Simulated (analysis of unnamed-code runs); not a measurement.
# Charge states of V_H in MgH₂

An H vacancy (V_H) in MgH₂ (P4₂/mnm), in a supercell of 72 atoms, by PBEsol. Zero on the horizontal axis is the valence edge.

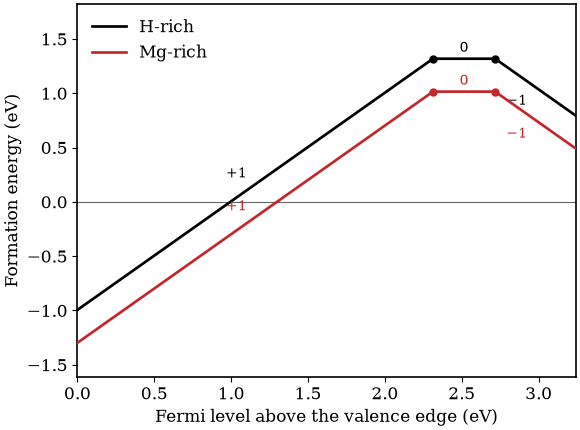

As the Fermi level rises through the gap, the lowest state goes +1 → 0 → −1. The transition levels are ε(+1/0) = 2.31 eV and ε(0/−1) = 2.72 eV above the valence edge. Going from H-rich to Mg-rich conditions lowers all formation energies by 0.30 eV and leaves the transition levels where they are. Under H-rich and Mg-rich conditions the energy falls below zero for some positions of the Fermi level, where the crystal would take up the defect by itself. Compounds other than the host aren't considered in these limits. Charge states from +1 to −1 were run. Charged states carry corrections for the periodic images and the potential's zero, of up to 0.18 eV. PBEsol gives a gap of 3.24 eV, probably less than the measured one, and it can misplace deep levels by several tenths of an eV.

Unless a measurement is named, the values are calculated.

Measured cost of this study's runs, whether or not they are used above, on shared hosts:

| program | run | level | formula | atoms | charge | k-mesh | cutoff | basis | hardware | runs | wall time |
| --- | --- | --- | --- | --- | --- | --- | --- | --- | --- | --- | --- |
| unnamed code | relaxation of atoms | PBEsol | MgH2 | 72 | 0 | 1×1×1 | 420 eV | – | 4 threads of Arm Neoverse V1 | 1 | 7.7 s |
| unnamed code | SCF | PBEsol | MgH2 | 6 | 0 | 8×8×12 | 420 eV | – | 1 thread of Arm Neoverse V1 | 1 | 4.2 s |
| unnamed code | SCF | PBEsol | MgH2 | 72 | 0 | 1×1×1 | 420 eV | – | 1 thread of Arm Neoverse V1 | 1 | 17 s |
| unnamed code | relaxation of atoms | PBEsol | Mg24H47 | 71 | -1 to +1 | 1×1×1 | 420 eV | – | 1 thread of Arm Neoverse V1 | 2 | 55 to 70 s each |
| unnamed code | relaxation of atoms | PBEsol, spin-polarised | Mg24H47 | 71 | 0 | 1×1×1 | 420 eV | – | 1 thread of Arm Neoverse V1 | 1 | 2.2 min |
